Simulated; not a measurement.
# C₆H₈: trial inputs and their diagnosis

Aim: try 3 inputs for C₆H₈ as typed, read how each ends, and find what has to change.

Program: an electronic-structure code, Gaussian basis. Level of theory: the settings change from run to run. These are calculated values, not measurements.

## Step 1: The relaxed structure

The structure was relaxed beforehand with PBE0-D4 in a triple-zeta def2 set.

14 atoms, charge 0, spin multiplicity 1.

Atoms are counted from 1 here; the program's logs count them from 0.

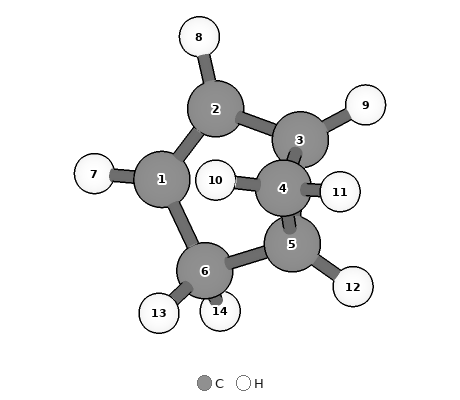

The geometry (carbon grey, hydrogen white); atoms are numbered from 1 in the order of the file.

## Step 2: Attempt 1

File in.yaml:

```yaml
crystal:
  periodic: [true, true, true]
  atoms:
    - {symbol: C, position_ang: [0.120538, 1.147005, 0.986853]}
    - {symbol: C, position_ang: [-0.555565, 1.319707, -0.146710]}
    - {symbol: C, position_ang: [-0.776787, 0.035500, -0.854158]}
    - {symbol: C, position_ang: [0.483700, -0.658998, -1.297237]}
    - {symbol: C, position_ang: [-0.123628, -1.009718, 0.023317]}
    - {symbol: C, position_ang: [0.399650, -0.305601, 1.261520]}
    - {symbol: H, position_ang: [0.457064, 1.944199, 1.639026]}
    - {symbol: H, position_ang: [-0.876715, 2.275987, -0.542559]}
    - {symbol: H, position_ang: [-1.698527, -0.149448, -1.392532]}
    - {symbol: H, position_ang: [1.394386, -0.070361, -1.313028]}
    - {symbol: H, position_ang: [0.399729, -1.397209, -2.086096]}
    - {symbol: H, position_ang: [-0.567222, -1.991666, 0.126583]}
    - {symbol: H, position_ang: [1.465636, -0.496327, 1.430211]}
    - {symbol: H, position_ang: [-0.122251, -0.643060, 2.164792]}
basis:
  gaussian: {orbitals: def2-TZVP, fitting: {mean_field: def2-universal-jkfit}}
hamiltonian: {xc: {name: RPBE}, dispersion: d3bjatm}
accuracy: high
output: {forces: true}
```

The run is started by

```bash
$ dft run in.yaml --threads 4 --pin off --events-out ev --progress --plain --max-ram 10444MiB
```

Log:

```text
Error: YAML parse error: error: line 2 column 3: crystal: missing field `lattice` (a structure is typed as `lattice` and `atoms`, a molecule's as `atoms` in Å alone, or read from a run's directory, `checkpoint`)
 --> <input>:2:3
  |
1 | crystal:
2 |   periodic: [true, true, true]
  |   ^ crystal: missing field `lattice` (a structure is typed as `lattice` and `atoms`, a molecule's as `atoms` in Å alone, or read from a run's directory, `checkpoint`)
3 |   atoms:
4 |     - {symbol: C, position_ang: [0.120538, 1.147005, 0.986853]}
  |
```

Run time: 0.05 s. Hardware: 4 threads of Arm Neoverse N1, shared host.

**Diagnosis.** The program refused the input. The molecule is marked periodic without a cell. Fix: set periodic to false, or give a lattice.

## Step 3: Attempt 2

File in.yaml:

```yaml
crystal:
  periodic: [false, false, false]
  atoms:
    - {symbol: C, position_ang: [0.072323, 0.802903, 0.690797]}
    - {symbol: C, position_ang: [-0.333339, 0.791824, -0.088026]}
    - {symbol: C, position_ang: [-0.466072, 0.024850, -0.512495]}
    - {symbol: C, position_ang: [0.338590, -0.461299, -0.908066]}
    - {symbol: C, position_ang: [-0.086540, -0.706803, 0.013990]}
    - {symbol: C, position_ang: [0.239790, -0.183361, 0.756912]}
    - {symbol: H, position_ang: [0.319945, 1.360939, 0.983416]}
    - {symbol: H, position_ang: [-0.613700, 1.365592, -0.379791]}
    - {symbol: H, position_ang: [-1.188969, -0.089669, -0.974773]}
    - {symbol: H, position_ang: [0.836632, -0.042217, -0.787817]}
    - {symbol: H, position_ang: [0.239837, -0.978046, -1.251658]}
    - {symbol: H, position_ang: [-0.340333, -1.394166, 0.075950]}
    - {symbol: H, position_ang: [0.879382, -0.347429, 0.858127]}
    - {symbol: H, position_ang: [-0.073350, -0.450142, 1.298875]}
basis:
  gaussian: {orbitals: def2-TZVPD}
hamiltonian: {xc: {name: B3LYP5}}
output: {forces: true}
```

The command is unchanged.

Log:

```text
Functional definition: B3LYP5
  name "B3LYP5"
  cite "Stephens, Devlin, Chabalowski & Frisch, J. Phys. Chem. 98, 11623 (1994) doi:10.1021/j100096a001"
  cite "Becke, Phys. Rev. A 38, 3098 (1988) doi:10.1103/PhysRevA.38.3098"
  cite "Lee, Yang & Parr, Phys. Rev. B 37, 785 (1988) doi:10.1103/PhysRevB.37.785"
  cite "Vosko, Wilk & Nusair, Can. J. Phys. 58, 1200 (1980) doi:10.1139/p80-159"
  parameter a0 = 0.2
  parameter ax = 0.72
  parameter ac = 0.81
  exchange = (1 - a0 - ax)*slater_x + ax*b88_x + a0*exact_x
  correlation = (1 - ac)*vwn5_c + ac*lyp_c
1452 factors; their error is unknown
mean field evaluation 1: about -6121.8821 eV, gradient 2.3e2 eV
mean field evaluation 2: about -5266.4313 eV, gradient 5.3e2 eV
mean field evaluation 4: about -6203.2964 eV, gradient 1.8e1 eV
mean field evaluation 8: about -6203.7813 eV, gradient 9.8e-2 eV
mean field evaluation 16: about -6203.7696 eV, gradient 1.4e-4 eV
mean field -6203.76955162 eV, -227.9843259559 hartree, gradient 2.4e-5 eV, S^2 0.000000; 0 other end points of the search recorded, 3 dependent functions left out
the calculation of the forces begins
reference -6203.76982437 eV, -227.9843359794 hartree; 22, 22 occupied and 269, 269 virtual orbitals, 1452 factors
Total energy: -6203.76982437 eV, -227.9843359794 hartree
Atom 0 at     0.072323     0.802903     0.690797 Å, force    23.323622    19.226998    64.192763 eV/Å
Atom 1 at    -0.333339     0.791824    -0.088026 Å, force   -26.056841    75.452672   -26.683331 eV/Å
Atom 2 at    -0.466072     0.024850    -0.512495 Å, force   -73.073073   -29.738601   -69.677540 eV/Å
Atom 3 at     0.338590    -0.461299    -0.908066 Å, force    20.282299     6.616080   -25.330334 eV/Å
Atom 4 at    -0.086540    -0.706803     0.013990 Å, force    -4.829284   -64.048177     5.333150 eV/Å
Atom 5 at     0.239790    -0.183361     0.756912 Å, force    13.791465     3.084884    34.900078 eV/Å
Atom 6 at     0.319945     1.360939     0.983416 Å, force    18.722145    42.217125    24.710221 eV/Å
Atom 7 at    -0.613700     1.365592    -0.379791 Å, force   -17.007459    38.011263   -18.988451 eV/Å
Atom 8 at    -1.188969    -0.089669    -0.974773 Å, force   -13.393036    -1.313455    -8.529204 eV/Å
Atom 9 at     0.836632    -0.042217    -0.787817 Å, force    46.948048    32.760372     4.687068 eV/Å
Atom 10 at     0.239837    -0.978046    -1.251658 Å, force    -7.436349   -56.273526   -42.311914 eV/Å
Atom 11 at    -0.340333    -1.394166     0.075950 Å, force   -12.530818   -33.558194     3.760272 eV/Å
Atom 12 at     0.879382    -0.347429     0.858127 Å, force    53.234018   -13.283640    11.192757 eV/Å
Atom 13 at    -0.073350    -0.450142     1.298875 Å, force   -21.974736   -19.153800    42.744463 eV/Å
Dipole moment:    -0.024190    -0.160058     0.057618 e Å
```

It took 15 s on 4 threads of Arm Neoverse N1, shared host; peak memory 0.98 GiB.

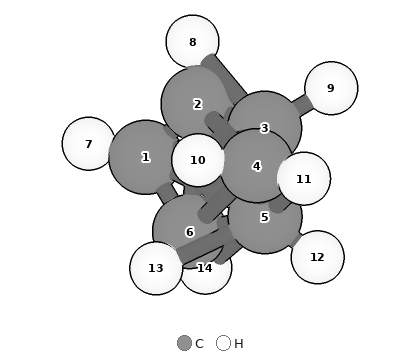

The geometry of this input.

Diagnosis: It ended without an error, which proves nothing about the input. The geometry is squeezed well below its size. The shortest distance is 0.63 Å (C4–H11), against 1.08 Å in the relaxed molecule. Its energy is no property of the relaxed molecule. Fix: use the relaxed coordinates.

## Step 4: Attempt 3

File in.yaml:

```yaml
crystal:
  periodic: [false, false, false]
  atoms:
    - {symbol: C, position_ang: [0.115716, 1.101124, 0.947379]}
    - {symbol: C, position_ang: [-0.533342, 1.266918, -0.140842]}
    - {symbol: C, position_ang: [-0.745715, 0.034080, -0.819992]}
    - {symbol: C, position_ang: [0.464352, -0.632638, -1.245347]}
    - {symbol: C, position_ang: [-0.118683, -0.969329, 0.022384]}
    - {symbol: C, position_ang: [0.383664, -0.293377, 1.211059]}
    - {symbol: H, position_ang: [0.438781, 1.866431, 1.573465]}
    - {symbol: H, position_ang: [-0.841646, 2.184948, -0.520857]}
    - {symbol: H, position_ang: [-1.630586, -0.143470, -1.336831]}
    - {symbol: H, position_ang: [1.338611, -0.067546, -1.260507]}
    - {symbol: H, position_ang: [0.383740, -1.341320, -2.002652]}
    - {symbol: H, position_ang: [-0.544533, -1.911999, 0.121519]}
    - {symbol: H, position_ang: [1.407010, -0.476474, 1.373003]}
    - {symbol: H, position_ang: [-0.117361, -0.617337, 2.078200]}
basis:
  gaussian: {orbitals: def2-TZVP}
hamiltonian: {xc: {name: HF}}
correlation: {method: mp2, frozen_orbitals: {C: 0}}
```

Launched as before.

Log:

```text
Functional definition: HF
  name "HF"
  cite "Fock, Z. Phys. 61, 126 (1930) doi:10.1007/BF01340294"
  parent pbe
  exchange = exact_x
  correlation = 0
Error: "frozen_orbitals" has no count for H
```

Wall time 0.1 s (4 threads of Arm Neoverse N1, shared host).

Diagnosis: Refused before any calculation. Frozen orbitals are typed for one element alone, and the program wants a count for each. Its coordinates are also moved off the relaxed structure. Cure: leave frozen_orbitals out, or give every element a count that its core really has.

## Step 5: Summary

| attempt | level | ended | cause | time |
| --- | --- | --- | --- | --- |
| 1 | RPBE/def2-TZVP | refused | the molecule is marked periodic without a cell | 0.05 s |
| 2 | B3LYP5/def2-TZVPD | converged | the geometry is squeezed well below its size | 15 s |
| 3 | MP2/def2-TZVP | refused | frozen orbitals are typed for one element alone, and the program wants a count for each | 0.1 s |

2 refused, 1 converged. A refusal costs next to no computing time. The dangerous case is the input that converges on a wrong geometry, charge, spin, basis or grid: often only a look at the input shows it.
